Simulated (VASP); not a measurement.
# ZnO (P6_3mc): a series in uniaxial stress along [0001], part 2 of 2

Wanted: the response of ZnO to uniaxial stress along [0001], as a table, with a fit that predicts a row left out.

VASP 6.6.1, plane waves and PAW; the level of theory is named at each step.

So far: Starting point; Relax the crystal, LDA; Strain across the axis, LDA; Band edges, HSE06.

## (4) Band edges, HSE06 (continued)

Level of this step: HSE06; plane waves and PAW (Zn, O) (VASP).

OUTCAR, selected parts (step 4):

```text
  LATTYP: Found a hexagonal cell.
 ALAT       =     3.2052288580
 C/A-ratio  =     1.5946819392

 Subroutine GETGRP returns: Found 12 space group operations
 (whereof  6 operations were pure point group operations)

The static configuration has the point symmetry C_3v.
 The point group associated with its full space group is C_6v.

 Found     14 irreducible k-points:

   k-points           NKPTS =     14   k-points in BZ     NKDIM =    108   number of bands    NBANDS=     23

   dimension x,y,z NGX =    28 NGY =   28 NGZ =   42
   dimension x,y,z NGXF=    56 NGYF=   56 NGZF=   84

   ENCUT  =  600.0 eV  44.10 Ry    6.64 a.u.   6.40  6.40 10.21*2*pi/ulx,y,z

   NELECT =      36.0000    total number of electrons

  exchange ACFDT corr.  =         0.00000000  see jH, gK, PRB 81, 115126

 E-fermi :   0.6089

 k-point     1 :       0.0000    0.0000    0.0000
  band No.  band energies     occupation
    ...
     14      -0.4767      2.00000
     15      -0.4767      2.00000
     16       0.3493      2.00000
     17       0.4368      2.00000
     18       0.4368      2.00000
     19       3.0507      0.00000
     20       7.8352      0.00000
     21      11.0381      0.00000
     22      15.6621      0.00000
     23      15.6621      0.00000

 k-point     2 :       0.1667    0.0000    0.0000
  band No.  band energies     occupation
    ...
     14      -1.4936      2.00000
     15      -0.8821      2.00000
     16      -0.6953      2.00000
     17       0.1329      2.00000
     18       0.2133      2.00000
     19       4.4931      0.00000
     20       8.9584      0.00000
     21      10.9073      0.00000
     22      13.4718      0.00000
     23      15.5154      0.00000

 POSITION                                       TOTAL-FORCE (eV/Angst)
 -----------------------------------------------------------------------------------
     -0.00000      1.85054      5.11103         0.000000     -0.000000     -0.023768
      1.60261      0.92527      2.55537        -0.000000      0.000000     -0.023768
     -0.00000      1.85054      1.95281        -0.000000      0.000000      0.023768
      1.60261      0.92527      4.50847         0.000000      0.000000      0.023768
 -----------------------------------------------------------------------------------
    total drift:                                0.000000     -0.000018     -0.000509

  FREE ENERGIE OF THE ION-ELECTRON SYSTEM (eV)
  ---------------------------------------------------
  free  energy   TOTEN  =       -22.7081691981 eV

  energy  without entropy=      -22.7081691981  energy(sigma->0) =      -22.70816920

[... 1 part as in an earlier step ...]

[... 7 further parts left out ...]
```

Numbers from this step:

* energy(sigma→0) of the program: -22.7082 eV

## (5) The table

Hybrid runs start from orbitals of a short LDA run, not shown.

Runs beyond LDA use the data sets made with LDA; this shifts their levels slightly, and their total energies have another zero.

The other members went through these steps as far as the tables show, with the same cutoff and, step by step, the same mesh; 46 runs are not shown. The session took 13 core hours (wall time by ranks) on a shared machine.

```csv
strain along the axis (%),strain across the axis (%),"stress along the axis, tension positive (GPa)",energy above the unstrained row (meV/atom),"gap on the mesh, LDA (eV)"
-2.000,0.715,-2.867,2.304,0.843
-1.500,0.539,-2.205,1.343,0.833
-1.000,0.359,-1.527,0.648,0.822
-0.500,0.191,-0.741,0.187,0.811
0,0.011,-0.051,0.000,0.800
0.500,-0.158,0.719,0.098,0.789
1.000,-0.330,1.550,0.461,0.776
1.500,-0.497,2.379,1.114,0.764
2.000,-0.664,3.227,2.031,0.751
```

Slopes at zero strain, from cubics through all rows: strain ratio -0.345, stress over strain 152 GPa.

Band edges at HSE06, counted from the valence-band top at Γ, with one row partly withheld:

```
strain along the axis (%)  gap (eV)  conduction band at Γ (eV)  lowest conduction level on M–L (eV)  second valence level below the top (eV)  third valence level below the top (eV)
                   -2.000     2.636                      2.636                                7.509                                    0.000                                   0.092
                   -1.500     2.625                      2.625                                7.493                                    0.000                                   0.089
                   -1.000     2.614                      2.614                                7.476                                    0.000                                   0.087
                   -0.500     2.602                      2.602                                7.459                                    0.000                                   0.089
                        0     2.589                      2.590                                7.441                                    0.000                                   0.090
                    0.500         ?                          ?                                7.422                                    0.000                                   0.094
                    1.000     2.562                      2.563                                7.403                                    0.000                                   0.099
                    1.500     2.548                      2.548                                7.383                                    0.000                                   0.106
                    2.000     2.533                      2.533                                7.363                                    0.000                                   0.114
```

Conduction masses, in electron masses:

| strain along the axis (%) | conduction mass at Γ, along the axis | conduction mass at Γ, across it |
| --- | --- | --- |
| -2.000 | 0.253 | 0.249 |
| -1.500 | 0.251 | 0.249 |
| -1.000 | 0.250 | 0.251 |
| -0.500 | 0.245 | 0.251 |
| 0 | 0.244 | 0.253 |
| 0.500 | 0.242 | 0.254 |
| 1.000 | 0.237 | 0.250 |
| 1.500 | 0.235 | 0.253 |
| 2.000 | 0.234 | 0.255 |

## (6) Working out the slope

The quantity to fit is the conduction level at Γ above the mean of the three top valence levels at HSE06: 2.667, 2.655, 2.643, 2.632, 2.620, 2.596, 2.583, 2.571 eV in the rows shown.

A least-squares parabola through the 8 rows shown, with e the strain in %: E = − 2.34e-4 e² − 0.02382 e + 2.620 (eV), r.m.s. residual 1.3e-4 eV.

For the withheld row, e = 0.5, the fit gives 2.6077 eV.

## (7) Checking the prediction

The calculation gives 2.6076 eV, so the prediction is 0.0001 eV too high.

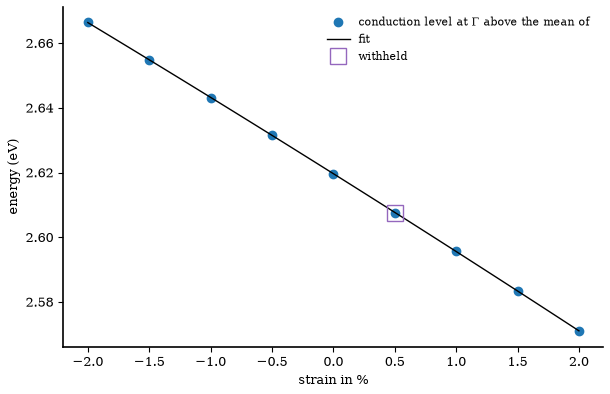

The rows, the fit and the withheld row.

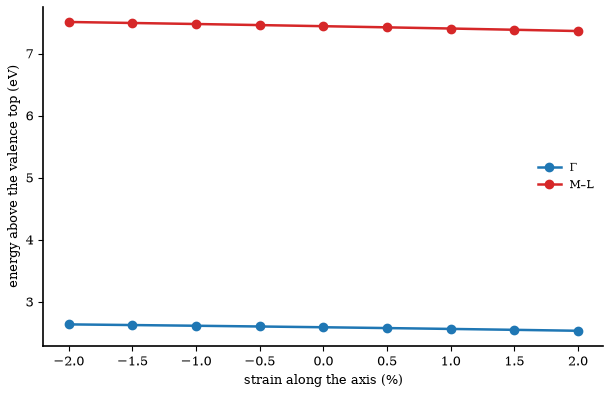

Conduction valleys at HSE06.

## (8) Outcome

```
Poisson ratio                                                                                           : 0.345
Young's modulus along the axis                                                                          : 152 GPa
gap of the unstrained cell, HSE06                                                                       : 2.59 eV
slope at zero strain of the conduction level at Γ above the mean of the three top valence levels, HSE06 : -24 meV per %
error of the predicted row                                                                              : 0.1 meV
```

In words: As a check, the curvature of the energy gives 155 GPa for the same modulus (energy per volume = E/2 × strain²), 2 % from the slope of the stress. The energy also has a linear term worth 0.13 GPa that the stress column lacks, a mark of the finite basis. At HSE06 the lowest conduction valley is Γ throughout, and the gap runs between 2.53 and 2.64 eV. Hole masses are left out throughout, since the top bands are degenerate or cross in many series; of conduction masses, those of the Γ, L and (for Si and Ge under (001) strain) Δ valleys are kept where they change by under an eighth between rows. A measured gap of unstrained ZnO is 3.4 eV (arxiv:0805.4641, fundamental direct gap at Gamma, experimental literature value, temperature not given); the static gaps here belong to the lattice relaxed at LDA. HSE06 ran on a coarser mesh than the semilocal levels. Spin-orbit coupling is left out at HSE06, so the valence splittings there lack it. Temperature, zero-point motion and excitons are left out.

Wall times in the study that this comes from, which may hold more runs than are used here (VASP, ZnO, 4 atoms, cutoff 600 eV), on shared hosts:

| run | level | k-mesh | hardware | runs | wall time |
| --- | --- | --- | --- | --- | --- |
| cell relaxation | LDA | 11×11×6 | 16 MPI ranks of AMD EPYC 7R43 (Zen 3) | 2 | 14 to 83 s each |
| relaxation of atoms | LDA | 11×11×6 | 4 MPI ranks of AMD EPYC 7R43 (Zen 3) | 29 | 23 to 75 s each |
| SCF and bands | HSE06 | 6×6×3 | 4 MPI ranks of AMD EPYC 7R43 (Zen 3) | 9 | 15 to 21 min each |
| SCF | LDA | 6×6×3 | 4 MPI ranks of AMD EPYC 7R43 (Zen 3) | 8 | 6.8 to 11 s each |

[Lines on the potential files, build, host, timing and source positions are cut from VASP's logs without a mark.]

[Logs are printed without paths, hosts, clocks, repeated set-up lines and the standing remarks that a program may print on its own settings, such as how far it seeks lower states.]

[Hosts, paths, dates, database ids (printed as entryN), source tags and the programs' standing remarks are cut or masked in the printed files.]

[In band tables of VASP the shares of atoms and orbitals are scaled to a sum of 1 inside the atoms' spheres.]
